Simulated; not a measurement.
**Geometry relaxation, with input and output: Al$_{2}$GaAs (part 1 of 3)**

Al$_{2}$GaAs (interface cell, 12 atoms in the cell), computed with DFT PBE, scalar-relativistic, plane waves, PAW, no spin polarisation.

The structure derives from an entry of the Crystallography Open Database. It belongs to a series of runs on one base structure; here: film shifted by (0.5, 0.5) in the plane.

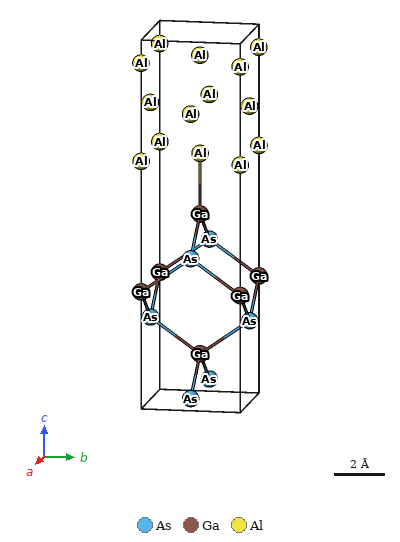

**Figure 1.** The input geometry (ball-and-stick view of the cell of the calculation, seen slightly off an axis).

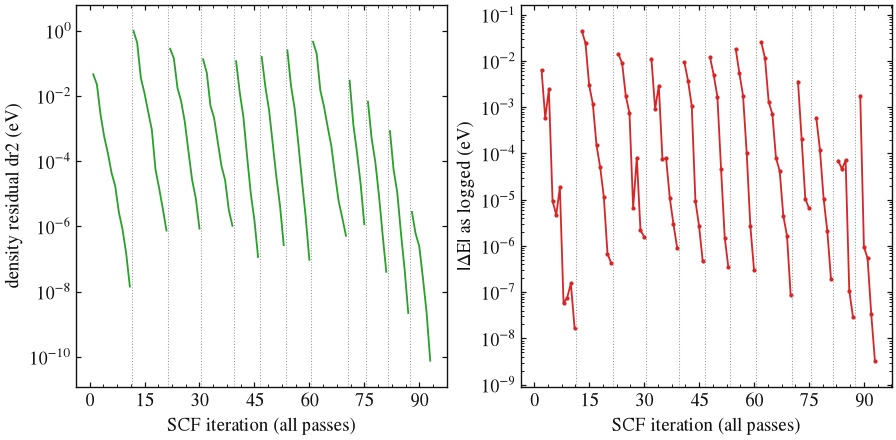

**Figure 2.** Convergence of the self-consistent field: density residual dr2 and size of the energy change against the SCF iteration. The dotted lines part the SCF passes of the relaxation: geometry steps, rejected trials and re-solves on a re-selected basis. The 12 passes take 5 to 11 iterations each, 93 in all.

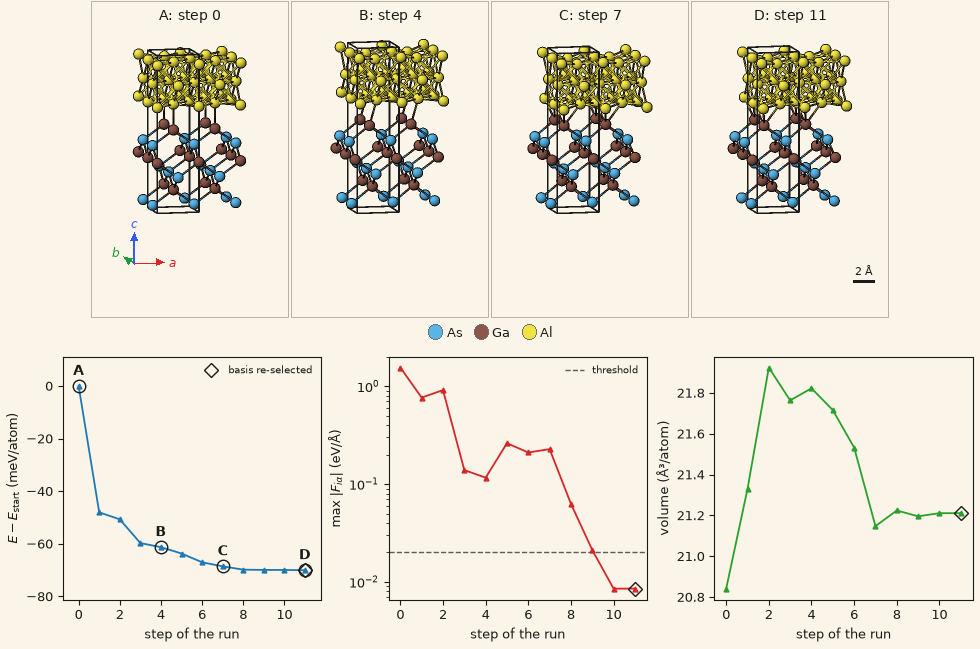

**Figure 3.** Frames of the relaxation (ball-and-stick view of the cell of the calculation, repeated 2 × 2 × 1, seen slightly off an axis) above the curves, on which the letters mark them (the first geometry is step 0 here and step 1 in the log).

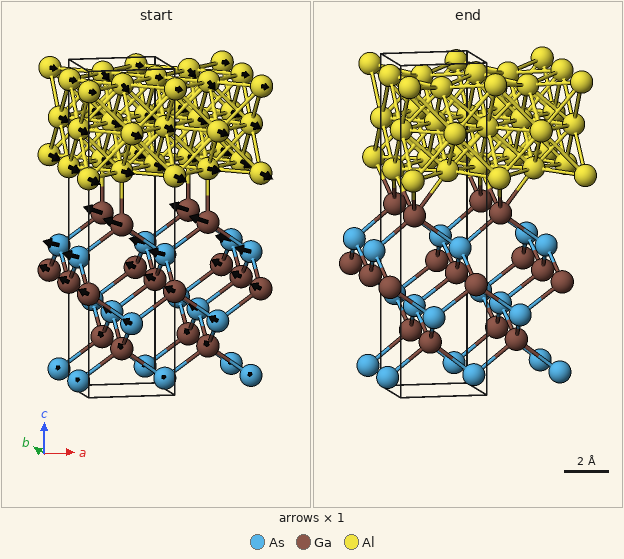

**Figure 4.** Before (left) and after (right) the relaxation, at one scale (ball-and-stick view of the cell of the calculation, repeated 2 × 2 × 1, seen slightly off an axis). The black arrows give the displacements (without the part carried along by the change of the cell), at true length. Ga6 moves most relative to the cell: 0.97 Å. Largest moves by element: Ga 0.97 Å, As 0.82 Å, Al 0.67 Å. The drawn cell changes as follows: a = b stay at 4.063 Å, c 15.153 → 15.422 Å (+1.8 %); the volume changes by +1.8 %. Distances before and after: Ga6–Al7 3.802 → 2.839 Å, As1–Al12 2.520 → 3.262 Å, Al9–Al11 2.852 → 3.089 Å, As1–Al11 2.490 → 2.705 Å. Bonds break: As1–Al12 (2.52 → 3.26 Å). Among the angles that change: As5–Ga6–Al8 125.3° → 166.6°, As5–Ga6–Al8 125.3° → 88.6°, Al12–As1–Al12 109.3° → 87.8°. The energy falls by 69.9 meV per atom in 10 geometry steps. The largest force component goes from 1.6 to 0.0085 eV/Å. The pressure goes from 2.40 to −1.07 GPa. A last SCF at the same geometry on a re-selected plane-wave basis shifts the energy by −0.1 meV per atom. (Atoms are counted from 1 in the order of the input.)

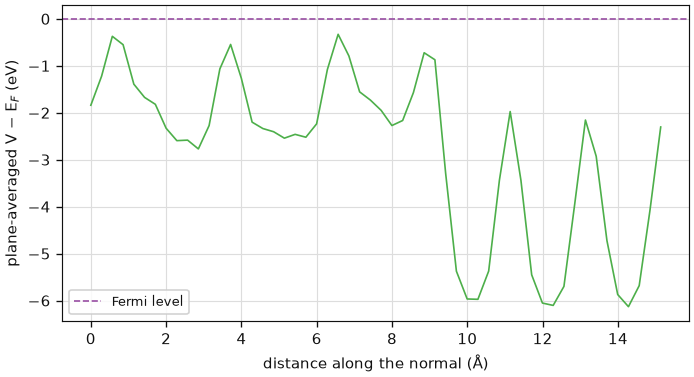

**Figure 5.** Plane average of the electrostatic potential energy of an electron across the cell, from the Fermi level.

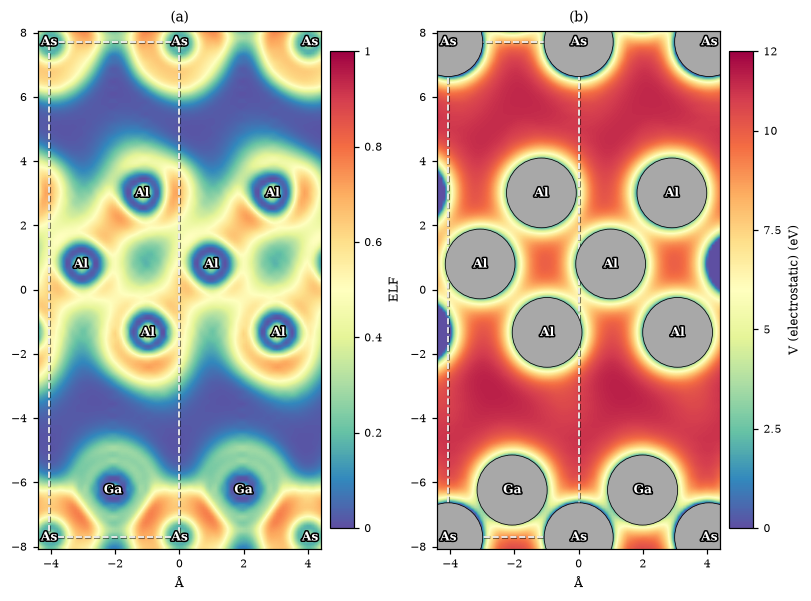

**Figure 6.** (a) ELF; (b) electrostatic potential energy of an electron on the (010) plane of the calculation cell. Grey discs, where drawn, cover atomic cores. Atoms in the plane: As, Ga and Al. Ga–As (2.54 Å): the ELF peaks at about 0.75 between the atoms, as expected for localised, shared-pair bonding. Outside the cores the potential energy rises away from the atoms and is highest about 2.5 Å from the nearest atoms; outside the discs it spans about 11 eV, and its zero is arbitrary. In a PAW calculation such maps are meaningful between the atoms, not at the nuclei.

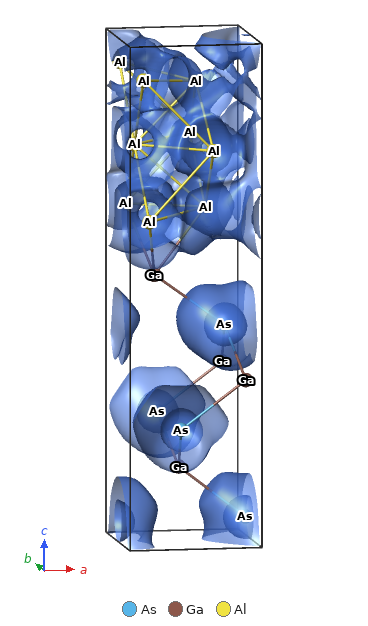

**Figure 7.** Isosurface of the ELF at 0.55 (blue), seen slightly off an axis. Core shells and regions of very low density are left out. Sticks mark near contacts. The outline is the calculation cell. Profiles from the grid: Ga–As (2.47 Å): the ELF peaks at about 0.75 between the atoms, which marks localised, shared-pair bonding. Al–As (2.55 Å): the ELF peaks at about 0.75 between the atoms, which marks a shared electron pair.

The input and output of the run follow.

**Input**
```yaml
crystal:
  lattice:
    - [4.0626003623, 0.0, 0.0]
    - [0.0, 4.0626003623, 0.0]
    - [0.0, 0.0, 15.152888308]
  atoms:
    - { symbol: As, position: [0.0, 0.5, 0.0329970095] }
    - { symbol: Ga, position: [-0.5, -0.5, 0.1277872636] }
    - { symbol: As, position: [-0.5, 0.0, 0.2225775177] }
    - { symbol: Ga, position: [-1.0, -1.0, 0.3173677718] }
    - { symbol: As, position: [-1.0, -0.5, 0.4121580258] }
    - { symbol: Ga, position: [-1.5, -1.5, 0.5069482799] }
    - { symbol: Al, position: [-1.0, -1.0, 0.6712733874] }
    - { symbol: Al, position: [-0.5, -0.5, 0.6712733874] }
    - { symbol: Al, position: [-1.4955192906, -1.0, 0.8046195047] }
    - { symbol: Al, position: [-0.9955192906, -0.5, 0.8046195047] }
    - { symbol: Al, position: [-1.9910385812, -1.0, 0.9379656221] }
    - { symbol: Al, position: [-1.4910385812, -0.5, 0.9379656221] }
basis:
  ecutwfc: 420
kpoints:
  mp_grid: { grid: [9, 9, 2] }
hamiltonian:
  xc: pbe
scf:
  occupations: { method: gaussian, width: 0.1 }
output:
  forces: true
  stress: true
  eigenvalues: true
  populations: true
  write_density: true
  write_potential: true
  elf: true
  volumetric_format: npy
relax:
  adjacent_minimum: "off"
  f_tol: 0.02
  max_steps: 70
  cell: { fix: [a, b, gamma, alpha, beta], stress_tol: 0.15 }
```

Command:
```bash
dft run input.yaml --threads 4 --pin off --max-ram 10240MiB --backend cpu --events-out ev --progress --plain --runs-dir out
```

**The program's output**
```
Engine: dft, x86_64-unknown-linux-gnu
Pseudopotentials: kind: paw
Pseudopotential: As, paw, valence charge 15, recommended cutoff 420 eV (normal), As.paw
Pseudopotential: Ga, paw, valence charge 13, recommended cutoff 420 eV (normal), Ga.paw
Pseudopotential: Al, paw, valence charge 3, recommended cutoff 420 eV (normal), Al.paw
Functional definition: PBE
  parameter kappa = 0.804
  parameter beta = 0.06672455060314922
  exchange = pbe_x(kappa = kappa, mu = beta*pi^2/3)
  correlation = pbe_c(beta = beta)
Crystal: 12 atoms, lattice volume = 250.094 Å³
Basis set: ecut = 420 eV, 4915 PW (Γ), exchange–correlation on 60×60×216 points (8 copies of the dense FFT grid, shifted against one another)
Bands: 63, of which v1, the nominal top of the filled ones, is band 51 counted from 1 (50 counted from 0)
Symmetry: 2 space group operations
Space group: Pm (ITA 6), of the structure as read, at distance tolerance 6.3e-5 Å
k-points: 50 of 162 (time reversal used)
Non-local potential: As, projectors of the file, l = 0: 2, l = 1: 2, l = 2: 3, l = 3: 1
Non-local potential: Ga, projectors of the file, l = 0: 2, l = 1: 2, l = 2: 3, l = 3: 1
Non-local potential: Al, projectors of the file, l = 0: 2, l = 1: 2, l = 2: 1
PAW form: soft (Blöchl's): semilocal exchange-correlation on the pseudo side does not see the compensation charge
PAW one-centre angular grid: As, 590 points (default); XC on 64 Gauss nodes
PAW one-centre angular grid: Ga, 590 points (default); XC on 64 Gauss nodes
PAW one-centre angular grid: Al, 110 points (default); XC on 64 Gauss nodes
Initial density: superposition of atomic densities (neutral atoms: chi_scale 0, normalization atom), corrected by the library's trained network
Initial wavefunctions: pseudopotential atomic-orbital guess
Functional: x = pbe(κ = 0.804, μ = 0.2195149727645171), c = pbe(β = 0.06672455060314922)
SCF iter   1: F=—  HF=-29141.980768 eV  |F-HF|=—  |Δ(HF+E_count)|=         —  Δρ=2.23e-3  dr2=4.59e-2  ethr=1.77e-3  ⟨swp⟩=6.7  Hψ=12499  notcnv=0  defer=16
preconditioner: auto → Kerker (q_TF=auto, 2.349 Å⁻¹)  [metal: Δε(μ)=0.022 eV  Ē_g=11.642 eV  σ=0.100 eV  W_gap=0.12  n_scr=66 (ndim 8)  ℏωp=19.9 eV  f_vac=0.009  D(μ)=4.54/eV (n_scr^D=28)]
SCF iter   2: F=—  HF=-29141.974533 eV  |F-HF|=—  |Δ(HF+E_count)|=   6.23e-3  Δρ=1.46e-3  dr2=2.25e-2  ethr=4.50e-5  ⟨swp⟩=1.3  Hψ=3671  notcnv=0  defer=17
SCF iter   3: F=—  HF=-29141.975121 eV  |F-HF|=—  |Δ(HF+E_count)|=   5.88e-4  Δρ=1.09e-3  dr2=2.66e-3  ethr=2.21e-5  ⟨swp⟩=2.0  Hψ=4575  notcnv=0  defer=17
SCF iter   4: F=—  HF=-29141.972703 eV  |F-HF|=—  |Δ(HF+E_count)|=   2.42e-3  Δρ=2.90e-4  dr2=5.60e-4  ethr=2.61e-6  ⟨swp⟩=2.0  Hψ=4610  notcnv=0  defer=17
SCF iter   5: F=—  HF=-29141.972694 eV  |F-HF|=—  |Δ(HF+E_count)|=   9.33e-6  Δρ=1.09e-4  dr2=1.76e-4  ethr=5.49e-7  ⟨swp⟩=2.0  Hψ=5201  notcnv=0  defer=17
SCF iter   6: F=—  HF=-29141.972698 eV  |F-HF|=—  |Δ(HF+E_count)|=   4.71e-6  Δρ=6.47e-5  dr2=4.38e-5  ethr=1.73e-7  ⟨swp⟩=2.0  Hψ=5454  notcnv=0  defer=17
SCF iter   7: F=—  HF=-29141.972717 eV  |F-HF|=—  |Δ(HF+E_count)|=   1.85e-5  Δρ=4.21e-5  dr2=1.73e-5  ethr=4.30e-8  ⟨swp⟩=2.0  Hψ=5372  notcnv=0  defer=17
SCF iter   8: F=—  HF=-29141.972717 eV  |F-HF|=—  |Δ(HF+E_count)|=   5.77e-8  Δρ=1.47e-5  dr2=2.71e-6  ethr=1.69e-8  ⟨swp⟩=2.0  Hψ=4678  notcnv=0  defer=17
SCF iter   9: F=—  HF=-29141.972717 eV  |F-HF|=—  |Δ(HF+E_count)|=   7.61e-8  Δρ=1.13e-5  dr2=8.04e-7  ethr=2.65e-9  ⟨swp⟩=2.0  Hψ=4158  notcnv=0  defer=17
SCF iter  10: F=—  HF=-29141.972717 eV  |F-HF|=—  |Δ(HF+E_count)|=   1.54e-7  Δρ=3.94e-6  dr2=1.46e-7  ethr=7.88e-10  ⟨swp⟩=2.0  Hψ=4690  notcnv=0  defer=17
SCF iter  11: F=-29141.972717 eV  HF=-29141.972717 eV  |F-HF|=1.14e-8  |Δ(HF+E_count)|=   1.72e-8  Δρ=1.30e-6  dr2=1.43e-8  ethr=9.80e-11  ⟨swp⟩=13.5  Hψ=20355  notcnv=0
SCF 1 converged in 11 iterations: F = -29141.972717 eV  dr2 = 1.43e-8
  greatest PAW one-centre occupation: 0.999 electrons in one spin orbital (limit 2), on the As atom at site 0 (counted from 0), in its partial waves of l = 2
relax step   1: F+E_penalty+E_count = -29141.97271663 eV  Δ(F+E_penalty+E_count) = +0.000e0 eV  max|allowed force component| = 1.556e0 eV/Å  Δτ_max = 0.0000 Å  P = +2.402 GPa  Ω = 250.094 Å³  fix = [a, b, alpha, beta, gamma]  reactions: a +3.349, b -0.304 GPa; beta -0.057 GPa/rad  (11 SCF iters, dr2 threshold 1.00e-7 eV, accepted)
Crystal: 12 atoms, lattice volume = 255.950 Å³
Basis set: ecut = 420 eV, 5003 PW (Γ), exchange–correlation on 60×60×216 points (8 copies of the dense FFT grid, shifted against one another)
Initial density: handed on by an earlier stage of this run
Initial wavefunctions: those handed on with the density
iter 1 solved again at ethr=9.66e-4 eV; its pass at ethr=3.10e-3 eV (dr2=9.86e-1 eV) is discarded
SCF iter   1: F=—  HF=-29142.622153 eV  |F-HF|=—  |Δ(HF+E_count)|=         —  Δρ=1.07e-2  dr2=9.81e-1  ethr=9.66e-4  ⟨swp⟩=1.3  Hψ=17802  notcnv=0
preconditioner: auto → Kerker (q_TF=auto, 2.340 Å⁻¹)  [metal: Δε(μ)=0.011 eV  Ē_g=11.591 eV  σ=0.100 eV  W_gap=0.06  n_scr=66 (ndim 8)  ℏωp=19.7 eV  f_vac=0.009  D(μ)=4.91/eV (n_scr^D=28)]
SCF iter   2: F=—  HF=-29142.577453 eV  |F-HF|=—  |Δ(HF+E_count)|=   4.47e-2  Δρ=5.85e-3  dr2=4.22e-1  ethr=9.62e-4  ⟨swp⟩=1.6  Hψ=3197  notcnv=0
SCF iter   3: F=—  HF=-29142.553342 eV  |F-HF|=—  |Δ(HF+E_count)|=   2.41e-2  Δρ=1.26e-3  dr2=3.57e-2  ethr=4.13e-4  ⟨swp⟩=2.2  Hψ=3650  notcnv=0
SCF iter   4: F=—  HF=-29142.550382 eV  |F-HF|=—  |Δ(HF+E_count)|=   2.96e-3  Δρ=8.78e-4  dr2=1.21e-2  ethr=3.50e-5  ⟨swp⟩=2.0  Hψ=4811  notcnv=0  defer=1
SCF iter   5: F=—  HF=-29142.549198 eV  |F-HF|=—  |Δ(HF+E_count)|=   1.18e-3  Δρ=3.41e-4  dr2=3.25e-3  ethr=1.19e-5  ⟨swp⟩=2.0  Hψ=3641  notcnv=0  defer=1
SCF iter   6: F=—  HF=-29142.549047 eV  |F-HF|=—  |Δ(HF+E_count)|=   1.51e-4  Δρ=2.08e-4  dr2=9.18e-4  ethr=3.18e-6  ⟨swp⟩=1.9  Hψ=5174  notcnv=0  defer=1
SCF iter   7: F=—  HF=-29142.548997 eV  |F-HF|=—  |Δ(HF+E_count)|=   5.06e-5  Δρ=8.37e-5  dr2=5.48e-5  ethr=9.00e-7  ⟨swp⟩=2.1  Hψ=4226  notcnv=0  defer=1
SCF iter   8: F=—  HF=-29142.549008 eV  |F-HF|=—  |Δ(HF+E_count)|=   1.14e-5  Δρ=5.29e-5  dr2=1.47e-5  ethr=5.37e-8  ⟨swp⟩=2.0  Hψ=4578  notcnv=0  defer=1
SCF iter   9: F=—  HF=-29142.549009 eV  |F-HF|=—  |Δ(HF+E_count)|=   6.81e-7  Δρ=2.55e-5  dr2=3.44e-6  ethr=1.44e-8  ⟨swp⟩=2.0  Hψ=4824  notcnv=0  defer=1
SCF iter  10: F=-29142.549009 eV  HF=-29142.549009 eV  |F-HF|=3.16e-8  |Δ(HF+E_count)|=   4.27e-7  Δρ=9.40e-6  dr2=7.42e-7  ethr=1.18e-9  ⟨swp⟩=13.3  Hψ=28165  notcnv=0
SCF 2 converged in 10 iterations: F = -29142.549009 eV  dr2 = 7.42e-7
[... from here on the iterations of each SCF are left out, up to the last one ...]
```

Time and hardware: the PBE cell relaxation behind this (12 atoms in its input) took 2.4 min (wall time) on 4 threads of Intel Xeon 6975P-C (Granite Rapids), with a peak memory of 1.1 GiB. The host was shared, so the time is rough. The program was a development build.
